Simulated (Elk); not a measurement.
# SrMn2P2: which magnetic order is lowest, part 2 of 3

Wanted: the moments of SrMn2P2 and the energy of each order that was tried.

Elk 11.2.3 (patched build); PBE; all-electron APW+lo, Dirac cores, scalar-relativistic bands.

So far, largest spin moment in the muffin-tin sphere (μB): step 2 (order 1, typed as ferro ++) 2.01.

### 3. Run 2 (antiferro +-)

Another pattern of signs weighs the neighbour shells otherwise.

Input file elk.in:

```
tasks
  0

xctype
  20

rgkmax
  7.0

nempty
  8

swidth
  0.005512

reducebf
  0.5

epsengy
  1e-05

maxscl
  100

lmaxi
  3

spinpol
  .true.

sppath
  './'

avec
  7.27870795991 0.00000000000 0.00000000000
  -3.63935397995 6.30354600004 0.00000000000
  0.00000000000 0.00000000000 13.46571026337

atoms
  3
  'Sr.in'
  1
  0.0000000000 0.0000000000 0.0000000000   0.000000 0.000000 0.000000
  'Mn.in'
  2
  0.6666666700 0.3333333300 0.3877740000   0.000000 0.000000 -0.175000
  0.3333333300 0.6666666700 0.6122260000   0.000000 0.000000 0.175000
  'P.in'
  2
  0.6666666700 0.3333333300 0.7059410000   0.000000 0.000000 0.000000
  0.3333333300 0.6666666700 0.2940590000   0.000000 0.000000 0.000000

ngridk
  14 14 6
```

Started as:

```bash
> OMP_NUM_THREADS=4 elk
```

Numbers of over 12 decimals in the logs are rounded to 6 here.

The log of the run:

```text
Warning(init1): few empty states an atom for a second variation :    8.000000000
 they are its basis, with spin, DFT+U, afieldc (12 by default), in Hartree-Fock and RDMFT; 30 and more for pressures
Warning(gndstate): core states of species 3 leak from the muffin-tin :   0.8803907126E-03

--- INFO.OUT ---
┌─────────────────────────┐
│ Elk code version 11.2.3 │
└─────────────────────────┘

All units are atomic (Hartree, Bohr, etc.)

┌─────────────────────────────────────────────────┐
│ Ground-state run starting from atomic densities │
└─────────────────────────────────────────────────┘

Lattice vectors :
   7.278707960       0.000000000       0.000000000
  -3.639353980       6.303546000       0.000000000
   0.000000000       0.000000000       13.46571026

Species : 1 (Sr)
 parameters loaded from : Sr.in
 name : strontium
 nuclear charge    :   -38.00000000
 electronic charge :    38.00000000
 atomic mass :    159721.4892
 muffin-tin radius :    2.600000000
 number of radial points in muffin-tin :   1193
 inner part over the whole radius :   0.9909106339E-02
 number on inner part of muffin-tin    :    847
 approximate nuclear radius :   0.8067967193E-04
 number of mesh points to nuclear radius :    415
 atomic positions (lattice), magnetic fields (Cartesian) :
  1 :   0.00000000  0.00000000  0.00000000    0.00000000  0.00000000  0.00000000

Species : 2 (Mn)
 parameters loaded from : Mn.in
 name : manganese
 nuclear charge    :   -25.00000000
 electronic charge :    25.00000000
 atomic mass :    100145.9370
 muffin-tin radius :    2.209223289
 number of radial points in muffin-tin :    993
 inner part over the whole radius :   0.9885921301E-02
 number on inner part of muffin-tin    :    698
 approximate nuclear radius :   0.7074591925E-04
 number of mesh points to nuclear radius :    332
 atomic positions (lattice), magnetic fields (Cartesian) :
  1 :  -0.33333333  0.33333333  0.38777400    0.00000000  0.00000000 -0.17500000
  2 :   0.33333333 -0.33333333 -0.38777400    0.00000000  0.00000000  0.17500000

Species : 3 (P)
 parameters loaded from : P.in
 name : phosphorus
 nuclear charge    :   -15.00000000
 electronic charge :    15.00000000
 atomic mass :    56461.71230
 muffin-tin radius :    2.025121348
 number of radial points in muffin-tin :    793
 inner part over the whole radius :   0.9854957698E-02
 number on inner part of muffin-tin    :    552
 approximate nuclear radius :   0.6081821256E-04
 number of mesh points to nuclear radius :    250
 atomic positions (lattice), magnetic fields (Cartesian) :
  1 :  -0.33333333  0.33333333 -0.29405900    0.00000000  0.00000000  0.00000000
  2 :   0.33333333 -0.33333333  0.29405900    0.00000000  0.00000000  0.00000000

Total number of atoms per unit cell :    5
Total muffin-tin volume :    233.5312778
 ratio of muffin-tin to unit cell volume :   0.3779867435

Spin treatment :
 spin-polarised
 global magnetic field (Cartesian) :    0.000000000       0.000000000       0.000000000
 collinear magnetisation in z-direction

Number of Bravais lattice symmetries :   24
Number of crystal symmetries         :   12
Crystal has inversion symmetry
Real symmetric eigensolver will be used

k-point grid :     14    14     6
k-point offset :    0.000000000       0.000000000       0.000000000
k-point set is reduced with full crystal symmetry group
Total number of k-points :      128

Muffin-tin radius times maximum |G+k| :    7.000000000
 using average radius
Maximum |G+k| for APW functions       :    3.162072684
Maximum (1/2)|G+k|²                   :    4.999351829
Maximum |G| for potential and density :    12.00000000
Constant for pseudocharge density :    8
 order of it for each species :   15  15  15
 order of it for pair densities of each species (exact exchange by exxq0 0: 15) :   13  10   7
Radial integration step length :    1

G-vector grid sizes :     28    28    54
Number of G-vectors :    17979

Maximum angular momentum used for
 APW functions            :    8
 outer part of muffin-tin :    6
 inner part of muffin-tin :    3

Number of empty states         :     40
Total number of valence states :    132
Total number of core states    :     68

Third-order local-orbitals added for an l without core states : T
Total number of local-orbitals :     64

Exchange-correlation functional :     20     0     0
 Perdew-Burke-Ernzerhof, Phys. Rev. Lett. 77, 3865 (1996)
 gradient requirement :    1
 generalised gradient approximation (GGA)

Smearing type :    3
 Fermi-Dirac
Smearing width :   0.5512000000E-02
Effective electronic temperature (K) :    1740.551937

Mixing type :    3
 Broyden mixing, J. Phys. A: Math. Gen. 17, L317 (1984)

Kohn-Sham potential initialised from atomic data

┌──────────────────────────────┐
│ Self-consistent loop started │
└──────────────────────────────┘

┌─────────────────┐
│ Loop number : 1 │
└─────────────────┘

Energies :
 Fermi                       :     0.160521
 sum of occupied eigenvalues :     -3605.3756988141
 electron kinetic            :      6308.3712245844
 core electron kinetic       :      6006.1747576587
 Coulomb                     :     -12234.489040887
 Coulomb potential           :     -9566.7120504510
 nuclear-nuclear             :     -836.49162167541
 electron-nuclear            :     -13249.002554137
 Hartree                     :      1851.0051349253
 Madelung                    :     -7451.1330156612
 xc potential                :     -346.80934278281
 xc effective B-field        :    -0.219736
 external B-field            :      0.000000
 exchange                    :     -251.24218356446
 correlation                 :     -5.376327
 electron entropic           :    -0.92312837149553E-02
 total energy                :     -6182.7455578517
 (external B-field energy excluded from total)

Density of states at Fermi energy :    93.08696498
 (states/Hartree/unit cell)

Estimated indirect band gap :   0.2332697121E-03
 from k-point 22 to k-point 107
Estimated direct band gap   :   0.5160614106E-02
 at k-point 3

Charges :
 core                        :    68.00000000
 valence                     :    50.00000000
 interstitial                :    8.700969579
 muffin-tins (core leakage)
  species : 1 (Sr)
   atom 1                    :    35.91216600     (  0.2902403400E-04)
  species : 2 (Mn)
   atom 1                    :    23.66221936     ( -0.2199023044E-06)
   atom 2                    :    23.66221936     ( -0.2199023044E-06)
  species : 3 (P)
   atom 1                    :    13.03121285     (  0.8911063930E-03)
   atom 2                    :    13.03121285     (  0.8911063930E-03)
 total in muffin-tins        :    109.2990304
 total calculated charge     :    117.9979616
 total charge                :    118.0000000
 error                       :   0.2038363130E-02

Moments :
 interstitial                :   0.7478774274E-16
 muffin-tins
  species : 1 (Sr)
   atom 1                    :   0.3460753417E-23
  species : 2 (Mn)
   atom 1                    :    2.370422122
   atom 2                    :   -2.370422122
  species : 3 (P)
   atom 1                    :   0.1843795065E-01
   atom 2                    :  -0.1843795065E-01
 total in muffin-tins        :  -0.4544975507E-15
 total moment                :  -0.3797098080E-15

[... earlier loops left out ...]

┌──────────────────┐
│ Loop number : 25 │
└──────────────────┘

Energies :
 Fermi                       :     0.278303
 sum of occupied eigenvalues :     -3593.6148429479
 electron kinetic            :      6308.4449661536
 core electron kinetic       :      6005.4363269928
 Coulomb                     :     -12233.450168569
 Coulomb potential           :     -9569.0194859983
 nuclear-nuclear             :     -836.49162167541
 electron-nuclear            :     -13244.503336363
 Hartree                     :      1847.5447894688
 Madelung                    :     -7448.9404255701
 xc potential                :     -332.77922156361
 xc effective B-field        :    -0.261101
 external B-field            :      0.000000
 exchange                    :     -251.07962028769
 correlation                 :     -5.376674
 electron entropic           :    -0.91868742931787E-02
 total energy                :     -6181.4706838308
 (external B-field energy excluded from total)

Density of states at Fermi energy :    92.58594407
 (states/Hartree/unit cell)

Estimated indirect band gap :   0.4043884070E-03
 from k-point 28 to k-point 3
Estimated direct band gap   :   0.7341979263E-02
 at k-point 67

Charges :
 core                        :    68.00000000
 valence                     :    50.00000000
 interstitial                :    9.015983787
 muffin-tins (core leakage)
  species : 1 (Sr)
   atom 1                    :    36.04665969     (  0.2855492560E-04)
  species : 2 (Mn)
   atom 1                    :    23.51945176     ( -0.2199028231E-06)
   atom 2                    :    23.51945176     ( -0.2199028231E-06)
  species : 3 (P)
   atom 1                    :    12.94922650     (  0.8803907126E-03)
   atom 2                    :    12.94922650     (  0.8803907126E-03)
 total in muffin-tins        :    108.9840162
 total calculated charge     :    117.9979974
 total charge                :    118.0000000
 error                       :   0.2002637545E-02

Moments :
 interstitial                :   0.3440809102E-15
 muffin-tins
  species : 1 (Sr)
   atom 1                    :  -0.4166100962E-21
  species : 2 (Mn)
   atom 1                    :    2.577018585
   atom 2                    :   -2.577018585
  species : 3 (P)
   atom 1                    :   0.2868474309E-01
   atom 2                    :  -0.2868474309E-01
 total in muffin-tins        :  -0.8951173136E-15
 total moment                :  -0.5510364034E-15

┌──────────────────────────────┐
│ Self-consistent loop stopped │
└──────────────────────────────┘

Warning : core states of species 3 leak from the muffin-tin :   0.8803907126E-03

Wrote STATE.OUT
```

Run time: 14 min. Hardware: 4 threads of Arm Neoverse V1, shared host; peak memory 0.71 GiB.

Spin moment in the muffin-tin sphere by atom:

```
atom  spin moment in the muffin-tin sphere (μB)
 Sr1                                       0.00
 Mn2                                       2.58
 Mn3                                      -2.58
  P4                                       0.03
  P5                                      -0.03
```

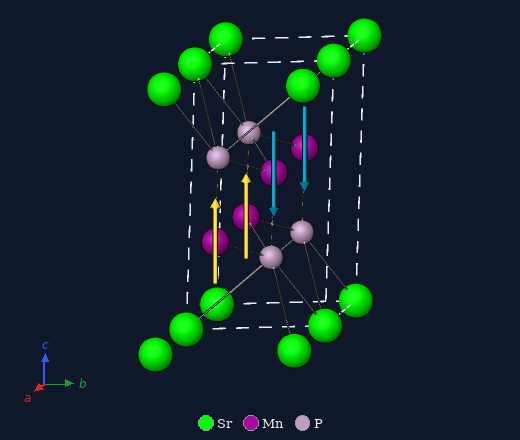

Spin moment in the muffin-tin sphere as arrows, the longest 2.58 μB. Up and down stand for the sign. Arrows give size and sign along the axis of quantisation, drawn up and down the page. The two directions have two colours. Bonds to atoms that aren't drawn are left out. 2×1×1 cells are drawn. Some periodic images of atoms are drawn too.

This step gave:

| Property | Result |
| --- | --- |
| density of states at the Fermi level | 3.402 states/eV/cell |
| moment between the spheres | 0 μB |
| magnetization | 0 μB |
| final state | antiferromagnetic |

It lies 55.4 meV a seeded atom under the first start, and its largest moment is 2.58 μB against 2.01 μB.

### 4. Start 3: no spin polarisation

This run holds no moments, which gives a state to set the others against.

elk.in, as its differences from that of step 3:

```diff
@@ -15,5 +15,2 @@
 
-reducebf
-  0.5
-
 epsengy
@@ -26,5 +23,2 @@
   3
-
-spinpol
-  .true.
 
@@ -45,4 +39,4 @@
   2
-  0.6666666700 0.3333333300 0.3877740000   0.000000 0.000000 -0.175000
-  0.3333333300 0.6666666700 0.6122260000   0.000000 0.000000 0.175000
+  0.6666666700 0.3333333300 0.3877740000   0.000000 0.000000 0.000000
+  0.3333333300 0.6666666700 0.6122260000   0.000000 0.000000 0.000000
   'P.in'
```

Started as:

```bash
> OMP_NUM_THREADS=4 elk
```

The log of the run:

```text
Warning(gndstate): core states of species 3 leak from the muffin-tin :   0.8738923945E-03

--- INFO.OUT ---
┌─────────────────────────┐
│ Elk code version 11.2.3 │
└─────────────────────────┘

All units are atomic (Hartree, Bohr, etc.)

┌─────────────────────────────────────────────────┐
│ Ground-state run starting from atomic densities │
└─────────────────────────────────────────────────┘

Lattice vectors :
   7.278707960       0.000000000       0.000000000
  -3.639353980       6.303546000       0.000000000
[...]
atom 2                    :    23.54094461     ( -0.2199030238E-06)
  species : 3 (P)
   atom 1                    :    12.91676114     (  0.8738923945E-03)
   atom 2                    :    12.91676114     (  0.8738923945E-03)
 total in muffin-tins        :    108.9615955
 total calculated charge     :    117.9980150
 total charge                :    118.0000000
 error                       :   0.1985009805E-02

┌──────────────────────────────┐
│ Self-consistent loop stopped │
└──────────────────────────────┘

Warning : core states of species 3 leak from the muffin-tin :   0.8738923945E-03

Wrote STATE.OUT

[key lines of the parts left out:]
total energy                :     -6181.4541302513
```

The job ended after 96 s (4 threads; peak memory 0.25 GiB).

Read from the output:

| Item | Value |
| --- | --- |
| density of states at the Fermi level | 6.747 states/eV/cell |
| final state | non-magnetic (no spin polarisation) |

It lies 170 meV a seeded atom over the first start.

### 5. Energies of the orders

These are free energies at a smearing of 0.15 eV, so its entropy term is in the differences. They are divided by the number of seeded atoms, so that cells of unlike size compare.

Orders:

```
               start        final state  typed order kept  energy over the lowest (meV a seeded atom)  largest sphere moment (μB)  net moment (μB a primitive cell)  DOS at the Fermi level (states/eV a primitive cell)  mesh matched  CPU time (s)
            ferro ++      ferromagnetic               yes                                       55.42                       2.015                             4.068                                                3.623           yes          3192
        antiferro +-  antiferromagnetic               yes                                           0                       2.577                                 0                                                3.402           yes          3318
no spin polarisation       non-magnetic                 -                                       225.2                           0                                 0                                                6.747           yes         369.4
```

[end of part 2 of 3]

[Logs and program files are shortened in this print: banners, set-up blocks, solver, clock and traceback lines can be left out without a mark of their own.]

[Logs are printed without paths, hosts, clocks, repeated set-up lines and the standing remarks that a program may print on its own settings, such as how far it seeks lower states.]

[Hosts, paths, dates, database ids (printed as entryN), source tags and the programs' standing remarks are cut or masked in the printed files.]

[Where a cell is said to come from a database of computed structures, the database is the Materials Project.]
